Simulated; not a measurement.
# K3GaF6: normal modes, part 4 of 4

The task, for K3GaF6: relax the cell and get the zone-centre phonons.

DFT PBE, scalar-relativistic, plane waves, PAW. Earlier steps stand in the parts before.

### Step 5. The undisturbed cell

input.yaml reads:

```yaml
crystal:
  lattice:
    - [0.0, 4.4331049095, 4.4331049095]
    - [4.4331049095, 0.0, 4.4331049095]
    - [4.4331049095, 4.4331049095, 0.0]
  atoms:
    - { symbol: K, position: [0.25, 0.25, 0.25] }
    - { symbol: K, position: [0.75, 0.75, 0.75] }
    - { symbol: K, position: [0.0, 0.0, 0.0] }
    - { symbol: Ga, position: [0.5, 0.5, 0.5] }
    - { symbol: F, position: [0.7168855082, 0.2831144918, 0.2831144918] }
    - { symbol: F, position: [0.2831144918, 0.7168855082, 0.2831144918] }
    - { symbol: F, position: [0.2831144918, 0.7168855082, 0.7168855082] }
    - { symbol: F, position: [0.7168855082, 0.2831144918, 0.7168855082] }
    - { symbol: F, position: [0.2831144918, 0.2831144918, 0.7168855082] }
    - { symbol: F, position: [0.7168855082, 0.7168855082, 0.2831144918] }
basis:
  ecutwfc: 420
kpoints:
  mp_grid: { grid: [6, 6, 6] }
hamiltonian:
  xc: pbe
scf:
  occupations: { method: gaussian, width: 0.05 }
output:
  forces: true
  stress: true
  eigenvalues: true
  write_density: true
  write_potential: true
  elf: true
  volumetric_format: npy
```

Run with:

```
dft run input.yaml --threads 2 --pin off --max-ram 5120MiB --backend cpu --events-out ev --progress --plain --runs-dir out
```

Standard output:

```text
Warning: RAYON_NUM_THREADS=2 ignored (pool sized by the plan → 2); use --threads N
Engine: dft, aarch64-unknown-linux-gnu
Pseudopotentials: kind: paw
Pseudopotential: K, paw, valence charge 9, recommended cutoff 420 eV (normal), K.paw
Pseudopotential: Ga, paw, valence charge 13, recommended cutoff 420 eV (normal), Ga.paw
Pseudopotential: F, paw, valence charge 7, recommended cutoff 420 eV (normal), F.paw
Functional definition: PBE
  parameter kappa = 0.804
  parameter beta = 0.06672455060314922
  exchange = pbe_x(kappa = kappa, mu = beta*pi^2/3)
  correlation = pbe_c(beta = beta)
Crystal: 10 atoms, lattice volume = 174.242 Å³
Basis set: ecut = 420 eV, 3479 PW (Γ), exchange–correlation on 90×90×90 points (8 copies of the dense FFT grid, shifted against one another)
Bands: 51, of which v1, the nominal top of the filled ones, is band 41 counted from 1 (40 counted from 0)
Symmetry: 48 space group operations
Space group: Fm-3m (ITA 225), of the structure as read, at distance tolerance 5.6e-5 Å
k-points: 16 of 216
Non-local potential: K, projectors of the file, l = 0: 3, l = 1: 2, l = 2: 2
Non-local potential: Ga, projectors of the file, l = 0: 2, l = 1: 2, l = 2: 3, l = 3: 1
Non-local potential: F, projectors of the file, l = 0: 2, l = 1: 2, l = 2: 1
PAW form: soft (Blöchl's): semilocal exchange-correlation on the pseudo side does not see the compensation charge
PAW one-centre angular grid: K, 110 points (default); XC on 64 Gauss nodes
PAW one-centre angular grid: Ga, 590 points (default); XC on 64 Gauss nodes
PAW one-centre angular grid: F, 110 points (default); XC on 64 Gauss nodes
Initial density: superposition of atomic densities (neutral atoms: chi_scale 0, normalization atom), corrected by the library's trained network
Initial wavefunctions: pseudopotential atomic-orbital guess
Functional: x = pbe(κ = 0.804, μ = 0.2195149727645171), c = pbe(β = 0.06672455060314922)
SCF iter   1: F=—  HF=-13257.744038 eV  |F-HF|=—  |Δ(HF+E_count)|=         —  Δρ=4.67e-4  dr2=1.21e-4  ethr=1.77e-3  ⟨swp⟩=7.0  Hψ=3657  notcnv=0  defer=20
preconditioner: auto → Resta (q_TF=auto, 2.406 Å⁻¹)  ε∞=2.9  [insulator: Δε(μ)=5.805 eV  Ē_g=18.436 eV  σ=0.050 eV  W_gap=1.00  n_scr=50 (ndim 8)  ℏωp=25.5 eV  f_vac=0.166  D(μ)=0.00/eV (n_scr^D=0)  ε∞_Penn≈2.9]
SCF iter   2: F=—  HF=-13257.744242 eV  |F-HF|=—  |Δ(HF+E_count)|=   2.04e-4  Δρ=2.46e-4  dr2=4.46e-5  ethr=1.47e-7  ⟨swp⟩=2.3  Hψ=1629  notcnv=0  defer=44
SCF iter   3: F=—  HF=-13257.744596 eV  |F-HF|=—  |Δ(HF+E_count)|=   3.54e-4  Δρ=1.63e-4  dr2=2.69e-5  ethr=5.44e-8  ⟨swp⟩=2.0  Hψ=1346  notcnv=0  defer=44
SCF iter   4: F=—  HF=-13257.744594 eV  |F-HF|=—  |Δ(HF+E_count)|=   2.07e-6  Δρ=3.47e-5  dr2=2.03e-6  ethr=3.28e-8  ⟨swp⟩=2.0  Hψ=1025  notcnv=0  defer=44
SCF iter   5: F=—  HF=-13257.744594 eV  |F-HF|=—  |Δ(HF+E_count)|=   6.35e-8  Δρ=1.13e-5  dr2=1.61e-7  ethr=2.48e-9  ⟨swp⟩=2.0  Hψ=1326  notcnv=0  defer=44
SCF iter   6: F=-13257.744594 eV  HF=-13257.744594 eV  |F-HF|=3.87e-8  |Δ(HF+E_count)|=   4.02e-8  Δρ=4.84e-6  dr2=2.83e-8  ethr=1.22e-10  ⟨swp⟩=12.9  Hψ=5862  notcnv=0
SCF 1 converged in 6 iterations: F = -13257.744594 eV  dr2 = 2.83e-8
SCF converged after 6 iterations
Free energy (F): -13257.744594 eV
Harris-Foulkes:  -13257.744594 eV  (|F-HF|=3.87e-8)
Internal energy: -13257.744594 eV  (E = F + TS)
E sigma→0 (E₀):  -13257.744594 eV
Fermi energy:    3.907140 eV
--- Per-component energies (eV) ---
  E_band       = -632.138695
  E_kinetic    = 2118.798964
  E_local      = -8300.522381  (includes V_loc(G=0)·N_el)
  E_nonlocal   = 914.053705
  E_hartree    = 3359.295951
  E_xc         = -953.323097
  E_vxc        = -1166.640769  (∫ρ·V_xc dr)
  E_paw        = -5550.464547  (= ΣΔE_a)
  E_vpaw       = -916.432723  (= ΣTr[D̂ρ^β])
  E_aug_tail   = 0.012243  (compensation charges beyond the density's cutoff)
  E_ewald      = -4845.595430
  E_smearing   = -0.000000  (= −TS)
  E_closure    = -0.000000  (closes the sum)
  Σ components = -13257.744594   (vs F -13257.744594, Δ=0.00e0)
--- Forces (eV/Å), atoms counted from 1 ---
  atom   1  K     -0.00000000     0.00000000    -0.00000000
  atom   2  K     -0.00000000     0.00000000    -0.00000000
  atom   3  K     -0.00000000     0.00000000     0.00000000
  atom   4  Ga     0.00000000    -0.00000000    -0.00000000
  atom   5  F     -0.00008509    -0.00000000     0.00000000
  atom   6  F      0.00000000    -0.00008509     0.00000000
  atom   7  F      0.00008509     0.00000000     0.00000000
  atom   8  F     -0.00000000     0.00008509    -0.00000000
  atom   9  F     -0.00000000    -0.00000000    -0.00008509
  atom  10  F     -0.00000000    -0.00000000     0.00008509
  max |Σ_I F_I| component: 1.41e-18 eV/Å
--- Stress (GPa, compression-positive) ---
        0.009195       0.000000       0.000000
        0.000000       0.009195      -0.000000
        0.000000       0.000000       0.009195
  P = ⅓ Tr σ = 0.0092 GPa (0.092 kbar)
--- Band table (eV; the first three rows and the last of 16) ---
  k-point 0: bands = ["-25.6422", "-25.6310", "-24.3693", "-19.0074", "-18.5474", "-18.5474", "-18.5474", "-18.4515", "-18.4515", "-9.7559", "-9.7559", "-9.7559", "-9.6987", "-9.6987", "-9.1410", "-9.1410", "-9.1410", "-9.1030", "-9.1030", "-9.1030", "-7.9398", "-7.9398", "-7.9398", "-3.3538", "-1.1765", "-1.1765", "-1.1765", "-0.3728", "-0.3728", "-0.3728", "0.3914", "0.3914", "0.4927", "0.4927", "0.4927", "0.5606", "0.5606", "0.5606", "1.0031", "1.0031", "1.0031", "6.8107", "10.3538", "10.3538", "10.5835", "10.7868", "10.7868", "10.7868", "11.3914", "11.3914", "11.3914"]
  k-point 1: bands = ["-25.6413", "-25.6316", "-24.3693", "-19.0146", "-18.5433", "-18.5433", "-18.5419", "-18.4560", "-18.4560", "-9.7551", "-9.7551", "-9.7540", "-9.7067", "-9.7067", "-9.1370", "-9.1370", "-9.1350", "-9.1029", "-9.1029", "-9.0962", "-7.9527", "-7.9256", "-7.9256", "-3.2854", "-1.2416", "-1.2162", "-1.2162", "-0.3712", "-0.3452", "-0.3452", "0.4030", "0.4030", "0.4595", "0.4595", "0.4600", "0.5090", "0.5825", "0.5825", "0.9751", "0.9751", "0.9856", "7.0854", "10.3848", "10.4698", "10.4698", "10.8933", "10.9084", "10.9084", "11.2082", "11.3854", "11.3854"]
  k-point 2: bands = ["-25.6388", "-25.6333", "-24.3692", "-19.0285", "-18.5334", "-18.5334", "-18.5312", "-18.4667", "-18.4667", "-9.7540", "-9.7540", "-9.7502", "-9.7220", "-9.7220", "-9.1264", "-9.1264", "-9.1177", "-9.1055", "-9.1055", "-9.0885", "-7.9772", "-7.8972", "-7.8972", "-3.1352", "-1.3857", "-1.2915", "-1.2915", "-0.3580", "-0.2794", "-0.2794", "0.2564", "0.3354", "0.3354", "0.4762", "0.4762", "0.5453", "0.6159", "0.6159", "0.9202", "0.9202", "0.9457", "7.7920", "9.8194", "10.7727", "10.7727", "10.8705", "11.1813", "11.1813", "11.1834", "11.3410", "11.3410"]
  k-point 15: bands = ["-25.6365", "-25.6348", "-24.3693", "-19.0221", "-18.5515", "-18.5505", "-18.5350", "-18.4601", "-18.4492", "-9.7504", "-9.7500", "-9.7491", "-9.7152", "-9.7034", "-9.1323", "-9.1245", "-9.1198", "-9.0957", "-9.0793", "-9.0754", "-7.9416", "-7.9389", "-7.9212", "-3.2244", "-1.3261", "-1.1676", "-1.1593", "-0.4417", "-0.2481", "-0.1281", "0.2629", "0.3465", "0.3850", "0.3861", "0.3997", "0.4109", "0.4626", "0.5528", "0.7481", "0.8313", "0.9492", "8.7531", "9.6161", "10.0891", "10.3961", "11.0747", "11.3230", "11.6043", "11.7935", "11.8235", "12.2083"]
```

Wall time 4.8 s (2 threads of Arm Neoverse V2, shared host); peak memory 0.5 GiB.

Axes a, b and c in the maps are those of this run's conventional cell (a, b, c = 8.866, 8.866, 8.866 Å).

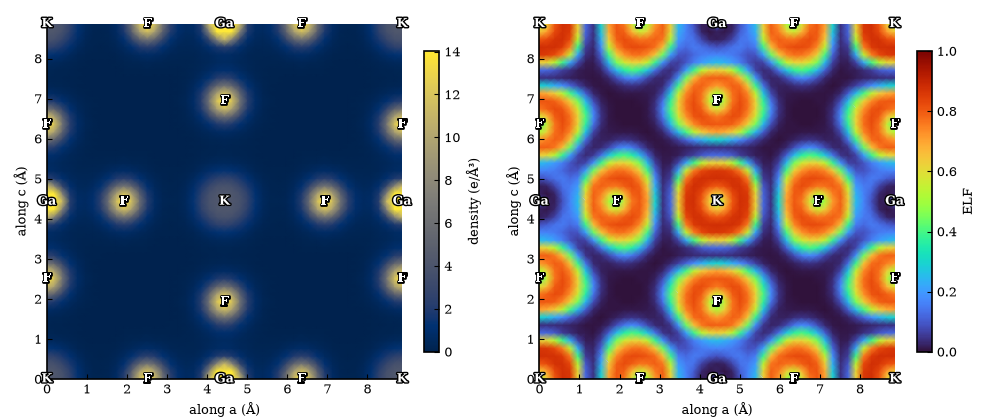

Density (left) and ELF (right) in a lattice plane of the grid's cell (edges 8.87 and 8.87 Å, at 0.000 of the third edge), which holds K and Ga and F. Only atoms in the plane are labelled; the density scale stops at 14.02 e/Å³. Both are smooth fields of the valence electrons: close to the nuclei they are not physical.

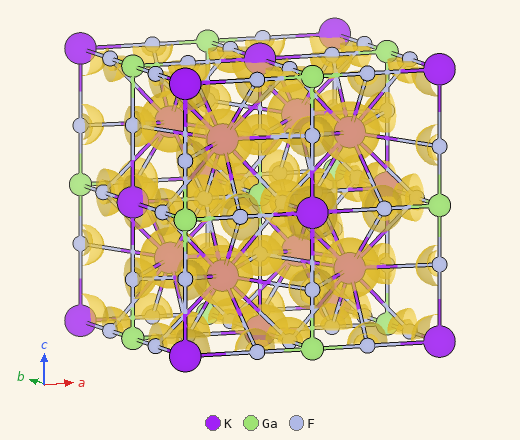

Surface of ELF = 0.77, drawn in one cell.

Outside the cores ELF peaks at 0.83 in the shell around F, 0.6 Å from F.

The reference gives a free energy of -13257.7446 eV, pressure 0.01 GPa, largest force 0.000 eV/Å and gap on the mesh 5.81 eV.

### Step 6. The same system, input altered

Changes to input.yaml since step 5:

```diff
@@ -24,9 +24,8 @@
   occupations: { method: gaussian, width: 0.05 }
+  max_iter: 100
 output:
   forces: true
+  eigenvalues: true
   stress: true
-  eigenvalues: true
-  write_density: true
-  write_potential: true
-  elf: true
-  volumetric_format: npy
+magnetization:
+  spin_polarized: "yes please"
```

Run with:

```
dft run input.yaml --threads 2 --pin off --max-ram 5120MiB --backend cpu --events-out ev --progress --plain --runs-dir out
```

Standard output:

```text
Error: YAML parse error: error: line 31 column 19: invalid boolean (strict mode expects true/false)
  --> <input>:31:19
   |
29 |   stress: true
30 | magnetization:
31 |   spin_polarized: "yes please"
   |                   ^ invalid boolean (strict mode expects true/false)
```

It took 0.02 s on 2 threads of Arm Neoverse V2, shared host; peak memory 0.022 GiB.

### Step 7. Reading the log

Nothing was computed: the input was turned down at the start. It says: «line 31 column 19: invalid boolean (strict mode expects true/false)»

The suspect setting: magnetization.spin_polarized is yes please. A value is not one that its key takes.

What to do: delete magnetization.spin_polarized (the default then holds).

### Step 8. Normal modes

Changes to input.yaml since step 5:

```diff
@@ -25,8 +25,8 @@
 output:
-  forces: true
-  stress: true
   eigenvalues: true
-  write_density: true
-  write_potential: true
-  elf: true
-  volumetric_format: npy
+phonons:
+  method: fd
+  supercell: [1, 1, 1]
+  amplitude: 0.02
+  eigenvectors: true
+  dielectric: false
```

Run with:

```
dft run input.yaml --threads 2 --pin off --max-ram 5120MiB --backend cpu --events-out ev --progress --plain --runs-dir out
```

Standard output, shortened:

```text
Warning: RAYON_NUM_THREADS=2 ignored (pool sized by the plan → 2); use --threads N
[...]
Pseudopotentials: kind: paw
Pseudopotential: K, paw, valence charge 9, recommended cutoff 420 eV (normal), K.paw
Pseudopotential: Ga, paw, valence charge 13, recommended cutoff 420 eV (normal), Ga.paw
Pseudopotential: F, paw, valence charge 7, recommended cutoff 420 eV (normal), F.paw
Functional definition: PBE
[...]
Crystal: 10 atoms, lattice volume = 174.242 Å³
[...]
  ASR residual per site (eV/Å²): 2.23e-5 2.23e-5 3.96e-4 5.00e-4 3.83e-4 3.83e-4 3.83e-4 3.83e-4 3.83e-4 3.83e-4
  Γ frequencies (cm⁻¹): -87.36 -87.36 -87.36 0.00 0.00 0.00 27.57 27.57 27.57 56.75 56.75 56.75 129.94 129.94 129.94 176.03 176.03 176.03 246.01 246.01 246.01 269.31 269.31 269.31 372.63 372.63 462.46 462.46 462.46 520.58
  density of states and harmonic sums: on the 12×12×12 q-mesh, interpolated from the force constants of a 1×1×1 supercell (no non-analytic term)
  largest difference from the sums on the solved wave vectors: F 2.55e-1 eV, S 3.84e-4 and C_V 1.29e-4 eV/K
[...]
```

Run time: 79 s. Hardware: 2 threads of Arm Neoverse V2, shared host; peak memory 0.74 GiB.

Wavenumbers in cm⁻¹, from the file of eigenvectors (i: imaginary; no LO–TO term): 1: 87i, 2: 87i, 3: 87i, 4: 0, 5: 0, 6: 0, 7: 28, 8: 28, 9: 28, 10: 57, 11: 57, 12: 57, 13: 130, 14: 130, 15: 130, 16: 176, 17: 176, 18: 176, 19: 246, 20: 246, 21: 246, 22: 269, 23: 269, 24: 269, 25: 373, 26: 373, 27: 462, 28: 462, 29: 462, 30: 521. Three modes near zero are the rigid translations.

### Step 9. Results

The summary covers parts 1 to 4. Changes of volume or cell count from the first structure of part 1.

```
                                                               quantity                                                                      value
                                            relaxed cell (conventional)  a = 8.866 Å, b = 8.866 Å, c = 8.866 Å, α = 90.00°, β = 90.00°, γ = 90.00°
                                                   space group (0.01 Å)                                                            Fm-3m (No. 225)
                                                                 volume                                                              17.42 Å³/atom
formation energy (elements from runs with the same settings, not shown)                                                              -2.78 eV/atom
                                                                  modes                                                    30 from 87i to 521 cm⁻¹
            step 6, run with spin_polarized yes please (against step 5)                                                                    refused
```

The cell grew by 7.1 % in volume on relaxing. A change this large, from a start under high stress, points beyond the functional: the entry may be disordered, lack atoms or hold sites in another order than in this ordered cell, or the electronic state differs. 3 modes are unstable at this geometry, the strongest at 87i cm⁻¹.
